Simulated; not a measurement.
# La interstitial in La₂O₃: how the atoms around it move

A La interstitial in La₂O₃, a crystal with space group P3̄m1: neutral, in a supercell of 41 atoms whose total spin moment was set to 1 μB. The atoms were relaxed with LDA.

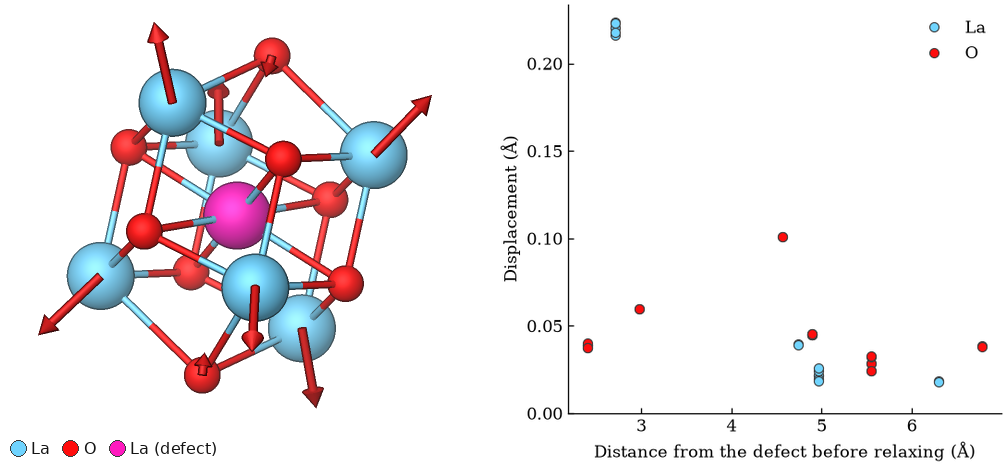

Left: the surroundings of the defect before relaxing, with arrows 7 times as long as the displacements. Right: how far each other atom moves.

The nearest neighbours of the La atom are six O. Their distance from it shrinks from 2.41 to 2.39 Å on average. Most of their motion is sideways. The largest displacement of another atom is 0.22 Å; beyond 3.9 Å, half the shortest distance between a defect and its periodic image, no atom moves by more than 0.11 Å.

Cost of the run (relaxation of atoms, LDA, spin-polarised, La17O24, 41 atoms, k-mesh 1×1×1, cutoff 420 eV): 52 s of wall time on 4 threads of Arm Neoverse V2, shared host.
